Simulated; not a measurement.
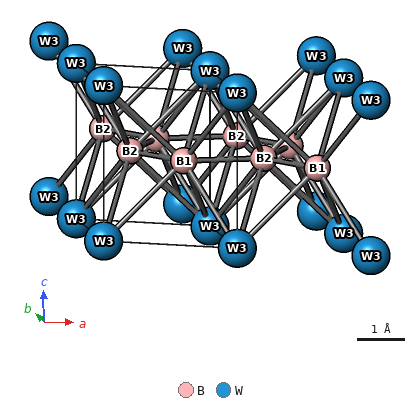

Figure 1. The structure as given in the input (ball-and-stick view of the cell of the calculation, set on other vectors, repeated 2 × 2 × 1, seen slightly off an axis; atoms are numbered from 1 in the order of the input).

Run report: WB2, single-point calculation

The run: single-point calculation of WB2 (3 atoms in the cell). Method and program: DFT PBE, scalar-relativistic, plane waves, PAW, no spin polarisation.

The structure derives from an entry of the Crystallography Open Database. It belongs to a series of runs on one base structure; here: bulk in the cell of the (1 0 1) plane. Figures and captions count atoms from 1; the log counts them from 0 in places.

Input file
```yaml
crystal:
  lattice:
    - [3.0198131329, 0.0, 0.0]
    - [-1.5099065664, 4.2625281364, 0.0]
    - [1.5099065664, 1.6045532837, 2.0651542988]
  atoms:
    - { symbol: B, position: [0.8333333333, 0.5, 0.8333333333] }
    - { symbol: B, position: [0.1666666667, 0.5, 0.1666666667] }
    - { symbol: W, position: [0.0, 0.0, 0.0] }
basis:
  ecutwfc: 420
kpoints:
  mp_grid: { grid: [12, 8, 17] }
hamiltonian:
  xc: pbe
scf:
  occupations: { method: gaussian, width: 0.1 }
output:
  forces: true
  stress: true
  eigenvalues: true
```

Command:
```bash
dft run input.yaml --threads 4 --pin off --max-ram 10240MiB --backend cpu --events-out ev --progress --plain --runs-dir out
```

What the program printed
```
Warning: crystal.symmetry: narrowed to the stabiliser of the k-point mesh — unitary ops 24 → 2; excluded 22 operations that carry a point of the 12×8×17 mesh (shift [0, 0, 0]) off the mesh (the run samples exactly the mesh kpoints.mp_grid names, as under crystal.symmetry.detect: false, and its converged state has the mesh's symmetry, not the crystal's; ε∞, the Born charges and the force constants of a linear response (`dielectric:` by the response, `phonons.method: dfpt`) are averaged over those of the crystal's operations that the state keeps within a tolerance, where `mesh_tensors`, `unaveraged_element` or `gamma_mean_max_change_ev_ang2` stands beside them; a row that `dielectric.field_direction` solves alone is averaged likewise, with nothing beside; a Γ-centred mesh of equal divisions is mapped onto itself by every operation and keeps the whole group, as does a half-shifted one under kpoints.further_shifts: images)
Engine: dft, aarch64-unknown-linux-gnu
Pseudopotentials: kind: paw
Pseudopotential: B, paw, valence charge 3, recommended cutoff 420 eV (normal), B.paw
Pseudopotential: W, paw, valence charge 14, recommended cutoff 420 eV (normal), W.paw
Functional definition: PBE
  parameter kappa = 0.804
  parameter beta = 0.06672455060314922
  exchange = pbe_x(kappa = kappa, mu = beta*pi^2/3)
  correlation = pbe_c(beta = beta)
Crystal: 3 atoms, lattice volume = 26.583 Å³
Basis set: ecut = 420 eV, 539 PW (Γ), exchange–correlation on 48×64×48 points (8 copies of the dense FFT grid, shifted against one another)
Bands: 14, of which v1, the nominal top of the filled ones, is band 10 counted from 1 (9 counted from 0)
Symmetry: 2 space group operations
k-points: 818 of 1632
Non-local potential: B, projectors of the file, l = 0: 2, l = 1: 2, l = 2: 1
Non-local potential: W, projectors of the file, l = 0: 3, l = 1: 2, l = 2: 2, l = 3: 1
PAW form: soft (Blöchl's): semilocal exchange-correlation on the pseudo side does not see the compensation charge
PAW one-centre angular grid: B, 110 points (default); XC on 64 Gauss nodes
PAW one-centre angular grid: W, 590 points (default); XC on 64 Gauss nodes
Initial density: superposition of atomic densities (neutral atoms: chi_scale 0, normalization atom), corrected by the library's trained network
Initial wavefunctions: pseudopotential atomic-orbital guess
Functional: x = pbe(κ = 0.804, μ = 0.2195149727645171), c = pbe(β = 0.06672455060314922)
SCF iter   1: F=—  HF=-10696.903338 eV  |F-HF|=—  |Δ(HF+E_count)|=         —  Δρ=4.24e-3  dr2=6.10e-3  ethr=1.77e-3  ⟨swp⟩=5.0  Hψ=60934  notcnv=0
preconditioner: auto → none  [metal: Δε(μ)=0.011 eV  Ē_g=9.471 eV  σ=0.100 eV  W_gap=0.06  n_scr=8 (ndim 8)  ℏωp=24.9 eV  f_vac=0.000  D(μ)=1.27/eV (n_scr^D=8)  sad-step TF]
SCF iter   2: F=—  HF=-10696.902903 eV  |F-HF|=—  |Δ(HF+E_count)|=   4.35e-4  Δρ=2.61e-3  dr2=2.92e-3  ethr=3.05e-5  ⟨swp⟩=1.3  Hψ=19046  notcnv=0
SCF iter   3: F=—  HF=-10696.902261 eV  |F-HF|=—  |Δ(HF+E_count)|=   6.42e-4  Δρ=2.91e-4  dr2=1.16e-5  ethr=1.46e-5  ⟨swp⟩=2.4  Hψ=16555  notcnv=0
SCF iter   4: F=—  HF=-10696.902257 eV  |F-HF|=—  |Δ(HF+E_count)|=   3.07e-6  Δρ=7.63e-5  dr2=1.24e-6  ethr=5.81e-8  ⟨swp⟩=2.0  Hψ=19272  notcnv=0
iter 5 did not close the SCF: its close was put off for the readings that it lacked (scf_convergence_deferred on its scf_iter line)
SCF iter   5: F=-10696.902257 eV  HF=-10696.902257 eV  |F-HF|=7.69e-9  |Δ(HF+E_count)|=   1.32e-7  Δρ=1.12e-5  dr2=8.68e-9  ethr=6.21e-9  ⟨swp⟩=2.9  Hψ=18835  notcnv=0
SCF iter   6: F=-10696.902257 eV  HF=-10696.902257 eV  |F-HF|=2.91e-11  |Δ(HF+E_count)|=   8.55e-9  Δρ=1.48e-6  dr2=2.67e-10  ethr=4.34e-11  ⟨swp⟩=2.4  Hψ=39279  notcnv=0
SCF 1 converged in 6 iterations: F = -10696.902257 eV  dr2 = 2.67e-10
  greatest PAW one-centre occupation: 0.999 electrons in one spin orbital (limit 2), on the W atom at site 2 (counted from 0), in its partial waves of l = 0
```

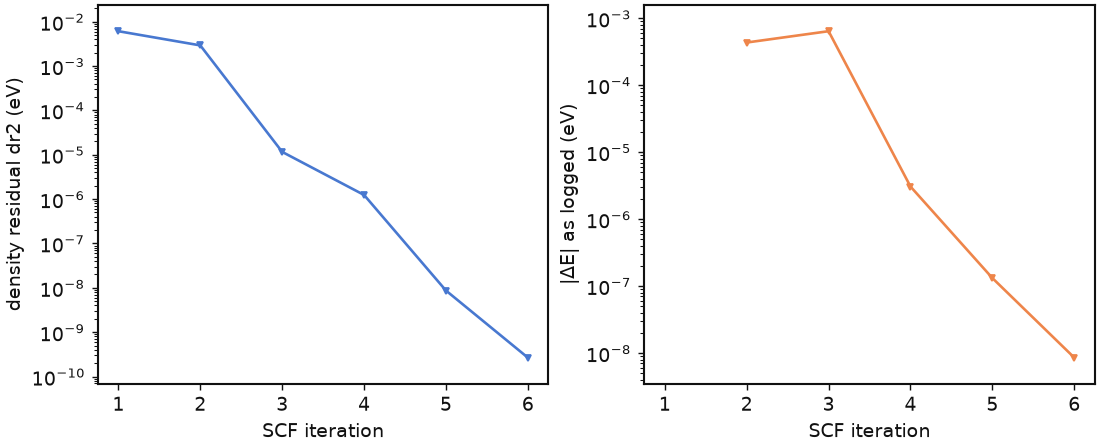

Figure 2. Convergence of the self-consistent field: density residual dr2 and size of the energy change against the SCF iteration. The residual falls at every step.

```
SCF converged after 6 iterations
Free energy (F): -10696.902257 eV
Harris-Foulkes:  -10696.902257 eV  (|F-HF|=2.91e-11)
Internal energy: -10696.895962 eV  (E = F + TS)
E sigma→0 (E₀):  -10696.899110 eV
Entropy (-TS):   -0.006295 eV (-2.098 meV/atom)
Fermi energy:    20.382919 eV
--- Per-component energies (eV) ---
  E_band       = -56.255616
  E_kinetic    = 555.662078
  E_local      = -700.414652  (includes V_loc(G=0)·N_el)
  E_nonlocal   = 22.608123
  E_hartree    = 257.760898
  E_xc         = -333.733347
  E_vxc        = -318.486318  (∫ρ·V_xc dr)
  E_paw        = -8720.186675  (= ΣΔE_a)
  E_vpaw       = -131.146899  (= ΣTr[D̂ρ^β])
  E_aug_tail   = -0.000049  (compensation charges beyond the density's cutoff)
  E_ewald      = -1778.592339
  E_smearing   = -0.006295  (= −TS)
  E_closure    = 0.000000  (closes the sum)
  Σ components = -10696.902257   (vs F -10696.902257, Δ=0.00e0)
--- Forces (eV/Å), atoms counted from 1 ---
  atom   1  B      0.01482322     0.01386468     0.00894928
  atom   2  B     -0.01482322    -0.01386468    -0.00894928
  atom   3  W      0.00000000     0.00000000     0.00000000
  max |Σ_I F_I| component: 0.00e0 eV/Å
--- Stress (GPa, compression-positive) ---
        0.028906      -0.027429      -0.034765
       -0.027429       0.202165      -0.543252
       -0.034765      -0.543252      -0.221908
  P = ⅓ Tr σ = 0.0031 GPa (0.031 kbar)
--- Band table (eV; the first three rows and the last of 818) ---
  k-point 0: bands = ["-54.6115", "-18.9764", "-18.6455", "-18.6360", "4.6146", "14.7697", "15.5806", "15.5817", "15.9911", "20.8762", "20.8813", "22.7000", "22.7007", "24.6169"]
  k-point 1: bands = ["-54.6101", "-18.9790", "-18.6644", "-18.6401", "4.7462", "14.5031", "15.4267", "15.6428", "16.1671", "20.6263", "20.8222", "22.3029", "22.3971", "24.9818"]
  k-point 2: bands = ["-54.6064", "-18.9860", "-18.7184", "-18.6518", "5.1284", "13.9746", "14.9847", "15.7713", "16.4325", "19.9635", "20.3910", "22.1771", "22.2677", "25.2598"]
  k-point 817: bands = ["-54.5726", "-19.1658", "-19.0308", "-18.7623", "8.3308", "11.1831", "13.3754", "13.6019", "15.8247", "21.1502", "22.8543", "23.8879", "24.7075", "24.8431"]
```

Summary

```csv
quantity,value
outcome,converged
space group (tolerance 0.01 Å),P6/mmm (191)
electrons treated,20
free energy,−10696.9023 eV
Fermi energy,20.383 eV
gap on the k-point mesh,none (metallic)
pressure,0.00 GPa
largest force (length of the vector),0.022 eV/Å
hardware,"4 threads of Arm Neoverse V2, 24 GiB of memory available, shared host"
wall time,3.4 s (CPU time 13 s)
peak memory,0.55 GiB
```

The program warns: the k-point mesh lowers the symmetry that the run can use. Spin–orbit coupling is left out, which matters for W.
